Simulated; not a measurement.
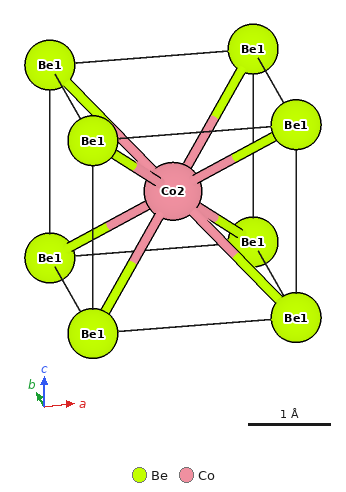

The starting structure (ball-and-stick view of the cell of the calculation, seen at an oblique angle; atoms are numbered from 1 in the order of the input). An atom can appear more than once, as a periodic image. Near neighbours in the periodic cell (some may lie outside the picture): Be has 8 Co at 2.20 Å; Co has 8 Be at 2.20 Å.

**Run report: BeCo, geometry relaxation (part 1 of 2)**

System: BeCo (Pm-3m, 2 atoms in the cell).
Method: DFT LDA, scalar-relativistic, plane waves, PAW, spin-polarised.

The structure derives from an entry of the Crystallography Open Database. Figures and captions count atoms from 1; the log counts them from 0 in places.

## Input
```yaml
crystal:
  lattice:
    - [2.5397241611, 0.0, 0.0]
    - [0.0, 2.5397241611, 0.0]
    - [0.0, 0.0, 2.5397241611]
  atoms:
    - { symbol: Be, position: [0.0, 0.0, 0.0] }
    - { symbol: Co, position: [0.5, 0.5, 0.5], spin: 0.44 }
basis:
  ecutwfc: 420
kpoints:
  mp_grid: { grid: [16, 16, 16] }
hamiltonian:
  xc: lda
scf:
  occupations: { method: gaussian, width: 0.1 }
output:
  forces: true
  stress: true
  eigenvalues: true
  populations: true
  write_density: true
  write_potential: true
  elf: true
  volumetric_format: npy
magnetization:
  spin_polarized: true
relax:
  adjacent_minimum: "off"
  f_tol: 0.005
  max_steps: 80
  cell: { stress_tol: 0.05 }
```

Hardware: 1 thread of Arm Neoverse V1, 24 GiB of memory available, shared host.

Launched with:
```bash
dft run input.yaml --threads 1 --pin off --max-ram 3072MiB --backend cpu --events-out ev --progress --plain --runs-dir out
```

## The program's output
```
Engine: dft, aarch64-unknown-linux-gnu
Pseudopotentials: kind: paw
Pseudopotential: Be, paw, valence charge 2, recommended cutoff 420 eV (normal), Be.paw
Pseudopotential: Co, paw, valence charge 17, recommended cutoff 420 eV (normal), Co.paw
Functional definition: SPW92
  exchange = slater_x
  correlation = pw_c
Crystal: 2 atoms, lattice volume = 16.382 Å³
Basis set: ecut = 420 eV, 341 PW (Γ)
Bands: 14, of which v1, the nominal top of the filled ones, is band 10 counted from 1 (9 counted from 0)
Symmetry: 48 space group operations
Space group: Pm-3m (ITA 221), of the structure as read, at distance tolerance 2.5e-5 Å
Magnetic group: BNS 221.92 (UNI 1594), of the structure as read, at distance tolerance 2.5e-5 Å
k-points: 165 of 4096
Non-local potential: Be, projectors of the file, l = 0: 2, l = 1: 2, l = 2: 1
Non-local potential: Co, projectors of the file, l = 0: 3, l = 1: 2, l = 2: 3, l = 3: 1
PAW form: soft (Blöchl's): semilocal exchange-correlation on the pseudo side does not see the compensation charge
PAW frozen core: Be, regenerated for the run's functional, and the local potential with it (the file was generated under x = pbe(κ = 0.804, μ = 0.2195149727645171), c = pbe(β = 0.06672455060314922))
PAW frozen core: Co, regenerated for the run's functional, and the local potential with it (the file was generated under x = pbe(κ = 0.804, μ = 0.2195149727645171), c = pbe(β = 0.06672455060314922))
PAW one-centre angular grid: Be, 110 points (default); XC on 64 Gauss nodes
PAW one-centre angular grid: Co, 590 points (default); XC on 64 Gauss nodes
Initial density: superposition of atomic densities (chi_scale 0.1, normalization cell)
Starting moments: Σ|m| = 0.44 μB on 1 of 2 sites
Initial wavefunctions: pseudopotential atomic-orbital guess
Functional: x = slater, c = lda
SCF iter   1: F=—  HF=-5152.050285 eV  |F-HF|=—  |Δ(HF+E_count)|=         —  Δρ=1.13e-1 (↑1.06e-1 ↓1.13e-1)  dr2=5.07e0  dr2_m=4.97e-3  M=0.416 μB ∫|m|=0.448 μB  β_m=0.30  ethr=3.10e-3  ⟨swp⟩=4.7  Hψ=22952  notcnv=0
Mixer restart at iter 1: flushing history
preconditioner: auto → none  [metal: Δε(μ)=0.005 eV  Ē_g=10.047 eV  σ=0.100 eV  W_gap=0.03  n_scr=6 (ndim 8)  ℏωp=30.4 eV  f_vac=0.000  D(μ)=2.12/eV (n_scr^D=26)  sad-step TF]
SCF iter   2: F=—  HF=-5150.277789 eV  |F-HF|=—  |Δ(HF+E_count)|=    1.77e0  Δρ=1.83e-2 (↑1.64e-2 ↓1.83e-2)  dr2=1.02e-1  dr2_m=1.23e-2  M=0.453 μB ∫|m|=0.484 μB  β_m=0.31  ethr=3.10e-3  ⟨swp⟩=2.2  Hψ=11867  notcnv=0  defer=70
SCF iter   3: F=—  HF=-5150.684197 eV  |F-HF|=—  |Δ(HF+E_count)|=         —  Δρ=2.92e-2 (↑2.92e-2 ↓7.06e-3)  dr2=6.71e-2  dr2_m=2.44e-2  M=0.496 μB ∫|m|=0.540 μB  β_m=0.31  ethr=5.37e-4  ⟨swp⟩=2.9  Hψ=9094  notcnv=0  defer=60
Mixer restart at iter 3: flushing history
SCF iter   4: F=—  HF=-5151.136357 eV  |F-HF|=—  |Δ(HF+E_count)|=   4.52e-1  Δρ=1.09e-2 (↑1.09e-2 ↓3.49e-3)  dr2=9.45e-3  dr2_m=3.12e-3  M=0.460 μB ∫|m|=0.507 μB  β_m=0.42  ethr=3.53e-4  ⟨swp⟩=2.8  Hψ=9064  notcnv=0  defer=60
SCF iter   5: F=—  HF=-5151.524305 eV  |F-HF|=—  |Δ(HF+E_count)|=   3.88e-1  Δρ=1.60e-2 (↑1.03e-2 ↓1.60e-2)  dr2=7.99e-2  dr2_m=1.44e-3  M=0.416 μB ∫|m|=0.463 μB  β_m=0.71  ethr=4.98e-5  ⟨swp⟩=2.0  Hψ=11225  notcnv=0  defer=64  recentre
SCF iter   6: F=-5151.686198 eV  HF=-5151.687213 eV  |F-HF|=1.02e-3  |Δ(HF+E_count)|=   1.63e-1  Δρ=1.93e-2 (↑9.55e-3 ↓1.93e-2)  dr2=9.34e-2  dr2_m=3.92e-3  M=0.386 μB ∫|m|=0.433 μB  β_m=0.85  ethr=4.98e-5  ⟨swp⟩=2.0  Hψ=7925  notcnv=0  defer=66
SCF iter   7: F=-5151.723365 eV  HF=-5151.727090 eV  |F-HF|=3.73e-3  |Δ(HF+E_count)|=   3.99e-2  Δρ=7.78e-3 (↑3.67e-3 ↓7.78e-3)  dr2=1.58e-2  dr2_m=7.04e-4  M=0.364 μB ∫|m|=0.409 μB  β_m=0.93  ethr=4.98e-5  ⟨swp⟩=2.0  Hψ=9570  notcnv=0  defer=61
SCF iter   8: F=-5151.731043 eV  HF=-5151.731088 eV  |F-HF|=4.52e-5  |Δ(HF+E_count)|=   4.00e-3  Δρ=1.11e-3 (↑1.11e-3 ↓6.14e-4)  dr2=3.82e-5  dr2_m=1.10e-4  M=0.348 μB ∫|m|=0.391 μB  β_m=0.96  ethr=4.98e-5  ⟨swp⟩=2.3  Hψ=9036  notcnv=0  defer=69
SCF iter   9: F=-5151.731080 eV  HF=-5151.731082 eV  |F-HF|=2.14e-6  |Δ(HF+E_count)|=   6.11e-6  Δρ=5.30e-4 (↑3.94e-4 ↓5.30e-4)  dr2=3.01e-6  dr2_m=3.20e-5  M=0.347 μB ∫|m|=0.390 μB  β_m=0.98  ethr=2.01e-7  ⟨swp⟩=1.9  Hψ=6804  notcnv=0  defer=68
SCF iter  10: F=-5151.731080 eV  HF=-5151.731081 eV  |F-HF|=5.64e-7  |Δ(HF+E_count)|=   1.23e-6  Δρ=5.13e-5 (↑5.13e-5 ↓3.52e-5)  dr2=1.19e-6  dr2_m=1.42e-8  M=0.346 μB ∫|m|=0.388 μB  β_m=0.89  ethr=1.59e-8  ⟨swp⟩=2.1  Hψ=6401  notcnv=0  defer=68
SCF iter  11: F=-5151.731081 eV  HF=-5151.731081 eV  |F-HF|=2.00e-7  |Δ(HF+E_count)|=   4.61e-8  Δρ=4.30e-5 (↑4.30e-5 ↓2.22e-5)  dr2=5.58e-7  dr2_m=1.76e-8  M=0.346 μB ∫|m|=0.388 μB  β_m=0.95  ethr=6.28e-9  ⟨swp⟩=1.0  Hψ=4620  notcnv=0  defer=68
SCF iter  12: F=-5151.731081 eV  HF=-5151.731081 eV  |F-HF|=8.92e-9  |Δ(HF+E_count)|=   9.15e-8  Δρ=6.24e-6 (↑5.22e-6 ↓6.24e-6)  dr2=1.63e-8  dr2_m=6.04e-11  M=0.346 μB ∫|m|=0.388 μB  β_m=0.97  ethr=2.94e-9  ⟨swp⟩=2.4  Hψ=6021  notcnv=0  defer=68
SCF iter  13: F=-5151.731081 eV  HF=-5151.731081 eV  |F-HF|=7.91e-11  |Δ(HF+E_count)|=  6.71e-10  Δρ=5.92e-7 (↑5.92e-7 ↓4.01e-7)  dr2=7.76e-11  dr2_m=1.57e-12  M=0.346 μB ∫|m|=0.388 μB  ethr=8.58e-11  ⟨swp⟩=5.4  Hψ=23143  notcnv=0
at 1 of the mixer's solves, the last at iteration 5, it left a direction of its history that read negative out of its fit and stepped the other way along it
SCF 1 converged in 13 iterations: F = -5151.731081 eV  dr2 = 7.76e-11
  greatest PAW one-centre occupation: 1.001 electrons in one spin orbital (limit 2), on the Co atom at site 1 (counted from 0), in its partial waves of l = 1
relax step   1: F+E_penalty+E_count = -5151.73108101 eV  Δ(F+E_penalty+E_count) = +0.000e0 eV  max|allowed force component| = 4.257e-30 eV/Å  Δτ_max = 0.0000 Å  P = -0.482 GPa  Ω = 16.382 Å³  (13 SCF iters, dr2 threshold 1.00e-7 eV, accepted)
Crystal: 2 atoms, lattice volume = 16.366 Å³
Basis set: ecut = 420 eV, 305 PW (Γ)
Initial density: handed on by an earlier stage of this run
Starting moments: Σ|m| = 0.44 μB on 1 of 2 sites; this step starts from the density that it was given
Initial wavefunctions: those handed on with the density
iter 1 solved again at ethr=1.02e-7 eV; its pass at ethr=3.10e-3 eV (dr2=1.93e-5 eV) is discarded
SCF iter   1: F=—  HF=-5151.731141 eV  |F-HF|=—  |Δ(HF+E_count)|=         —  Δρ=2.46e-4 (↑2.46e-4 ↓1.76e-4)  dr2=2.17e-5  dr2_m=2.01e-7  M=0.346 μB ∫|m|=0.388 μB  β_m=0.65  ethr=1.02e-7  ⟨swp⟩=2.0  Hψ=24975  notcnv=0
preconditioner: auto → none  [metal: Δε(μ)=0.008 eV  Ē_g=10.539 eV  σ=0.100 eV  W_gap=0.04  n_scr=0 (ndim 8)  ℏωp=30.4 eV  f_vac=0.000  D(μ)=1.73/eV (n_scr^D=26)]
SCF iter   2: F=—  HF=-5151.731141 eV  |F-HF|=—  |Δ(HF+E_count)|=   4.31e-7  Δρ=3.89e-4 (↑3.89e-4 ↓3.14e-4)  dr2=4.36e-5  dr2_m=2.19e-7  M=0.346 μB ∫|m|=0.388 μB  β_m=0.20  ethr=1.02e-7  ⟨swp⟩=2.0  Hψ=7765  notcnv=0
SCF iter   3: F=—  HF=-5151.731133 eV  |F-HF|=—  |Δ(HF+E_count)|=   7.90e-6  Δρ=1.33e-4 (↑1.33e-4 ↓1.22e-4)  dr2=4.94e-6  dr2_m=5.21e-9  M=0.346 μB ∫|m|=0.388 μB  β_m=0.54  ethr=1.02e-7  ⟨swp⟩=2.2  Hψ=6330  notcnv=0
SCF iter   4: F=—  HF=-5151.731135 eV  |F-HF|=—  |Δ(HF+E_count)|=   1.41e-6  Δρ=4.22e-5 (↑7.56e-6 ↓4.22e-5)  dr2=1.55e-7  dr2_m=8.39e-8  M=0.346 μB ∫|m|=0.388 μB  β_m=0.77  ethr=2.60e-8  ⟨swp⟩=2.8  Hψ=7590  notcnv=0
SCF iter   5: F=—  HF=-5151.731136 eV  |F-HF|=—  |Δ(HF+E_count)|=   8.00e-7  Δρ=4.85e-5 (↑5.85e-6 ↓4.85e-5)  dr2=2.58e-7  dr2_m=9.05e-8  M=0.346 μB ∫|m|=0.388 μB  β_m=0.35  ethr=8.18e-10  ⟨swp⟩=2.3  Hψ=6335  notcnv=0
SCF iter   6: F=—  HF=-5151.731136 eV  |F-HF|=—  |Δ(HF+E_count)|=   4.33e-7  Δρ=1.96e-5 (↑1.96e-5 ↓9.82e-6)  dr2=1.76e-8  dr2_m=3.15e-8  M=0.345 μB ∫|m|=0.387 μB  β_m=0.70  ethr=8.18e-10  ⟨swp⟩=2.0  Hψ=7742  notcnv=0
SCF iter   7: F=-5151.731136 eV  HF=-5151.731136 eV  |F-HF|=2.23e-8  |Δ(HF+E_count)|=   1.25e-8  Δρ=1.01e-5 (↑1.01e-5 ↓5.71e-6)  dr2=2.73e-8  dr2_m=7.53e-10  M=0.345 μB ∫|m|=0.387 μB  ethr=9.28e-11  ⟨swp⟩=5.0  Hψ=23369  notcnv=0
SCF 2 converged in 7 iterations: F = -5151.731136 eV  dr2 = 2.73e-8
relax step   2: F+E_penalty+E_count = -5151.73113598 eV  Δ(F+E_penalty+E_count) = -5.497e-5 eV  max|allowed force component| = 1.582e-29 eV/Å  Δτ_max = 0.0000 Å  P = -0.265 GPa  Ω = 16.366 Å³  energy of the carried Pulay correction = +1.892e-5 eV  (7 SCF iters, dr2 threshold 2.00e-7 eV, accepted)
Crystal: 2 atoms, lattice volume = 16.347 Å³
iter 1 solved again at ethr=1.55e-7 eV; its pass at ethr=3.10e-3 eV (dr2=2.94e-5 eV) is discarded
SCF iter   1: F=—  HF=-5151.731182 eV  |F-HF|=—  |Δ(HF+E_count)|=         —  Δρ=3.11e-4 (↑3.11e-4 ↓2.10e-4)  dr2=3.29e-5  dr2_m=4.16e-7  M=0.345 μB ∫|m|=0.387 μB  β_m=0.65  ethr=1.55e-7  ⟨swp⟩=2.0  Hψ=24958  notcnv=0
preconditioner: auto → none  [metal: Δε(μ)=0.008 eV  Ē_g=10.549 eV  σ=0.100 eV  W_gap=0.04  n_scr=0 (ndim 8)  ℏωp=30.5 eV  f_vac=0.000  D(μ)=1.73/eV (n_scr^D=26)]
SCF iter   2: F=—  HF=-5151.731182 eV  |F-HF|=—  |Δ(HF+E_count)|=   7.09e-7  Δρ=4.76e-4 (↑4.76e-4 ↓3.89e-4)  dr2=6.58e-5  dr2_m=2.91e-7  M=0.346 μB ∫|m|=0.387 μB  β_m=0.20  ethr=1.55e-7  ⟨swp⟩=2.0  Hψ=7765  notcnv=0
SCF iter   3: F=—  HF=-5151.731170 eV  |F-HF|=—  |Δ(HF+E_count)|=   1.20e-5  Δρ=1.58e-4 (↑1.58e-4 ↓1.51e-4)  dr2=7.26e-6  dr2_m=3.28e-9  M=0.345 μB ∫|m|=0.387 μB  β_m=0.55  ethr=1.55e-7  ⟨swp⟩=2.2  Hψ=6334  notcnv=0
SCF iter   4: F=—  HF=-5151.731172 eV  |F-HF|=—  |Δ(HF+E_count)|=   2.13e-6  Δρ=5.59e-5 (↑1.24e-5 ↓5.59e-5)  dr2=2.40e-7  dr2_m=1.65e-7  M=0.345 μB ∫|m|=0.387 μB  β_m=0.77  ethr=3.82e-8  ⟨swp⟩=2.8  Hψ=7603  notcnv=0
SCF iter   5: F=—  HF=-5151.731174 eV  |F-HF|=—  |Δ(HF+E_count)|=   1.19e-6  Δρ=6.01e-5 (↑8.01e-6 ↓6.01e-5)  dr2=3.56e-7  dr2_m=1.54e-7  M=0.345 μB ∫|m|=0.387 μB  β_m=0.21  ethr=1.26e-9  ⟨swp⟩=2.2  Hψ=6366  notcnv=0
SCF iter   6: F=—  HF=-5151.731174 eV  |F-HF|=—  |Δ(HF+E_count)|=   6.36e-7  Δρ=3.18e-5 (↑3.18e-5 ↓9.67e-6)  dr2=2.33e-7  dr2_m=2.16e-8  M=0.344 μB ∫|m|=0.386 μB  β_m=0.56  ethr=1.26e-9  ⟨swp⟩=2.0  Hψ=7788  notcnv=0
SCF iter   7: F=—  HF=-5151.731174 eV  |F-HF|=—  |Δ(HF+E_count)|=   6.00e-8  Δρ=2.07e-5 (↑2.07e-5 ↓4.71e-6)  dr2=7.87e-8  dr2_m=1.08e-8  M=0.344 μB ∫|m|=0.386 μB  β_m=0.78  ethr=1.23e-9  ⟨swp⟩=1.0  Hψ=4620  notcnv=0
SCF iter   8: F=—  HF=-5151.731174 eV  |F-HF|=—  |Δ(HF+E_count)|=   2.33e-8  Δρ=2.64e-5 (↑1.85e-5 ↓2.64e-5)  dr2=2.36e-7  dr2_m=2.80e-9  M=0.344 μB ∫|m|=0.386 μB  β_m=0.89  ethr=4.14e-10  ⟨swp⟩=1.0  Hψ=4621  notcnv=0
SCF iter   9: F=-5151.731174 eV  HF=-5151.731174 eV  |F-HF|=2.51e-8  |Δ(HF+E_count)|=   2.77e-8  Δρ=9.88e-6 (↑6.06e-6 ↓9.88e-6)  dr2=2.96e-8  dr2_m=6.36e-10  M=0.344 μB ∫|m|=0.386 μB  ethr=4.14e-10  ⟨swp⟩=5.4  Hψ=22074  notcnv=0
SCF 3 converged in 9 iterations: F = -5151.731174 eV  dr2 = 2.96e-8
relax step   3: F+E_penalty+E_count = -5151.73117414 eV  Δ(F+E_penalty+E_count) = -3.816e-5 eV  max|allowed force component| = 5.969e-29 eV/Å  Δτ_max = 0.0000 Å  P = +0.003 GPa  Ω = 16.347 Å³  energy of the carried Pulay correction = +4.190e-5 eV  (9 SCF iters, dr2 threshold 1.75e-7 eV, accepted)
Initial wavefunctions: pseudopotential atomic-orbital guess (no wavefunctions were taken with the density)
iter 1 solved again at ethr=5.61e-9 eV; its pass at ethr=3.10e-3 eV (dr2=1.07e-6 eV) is discarded
```
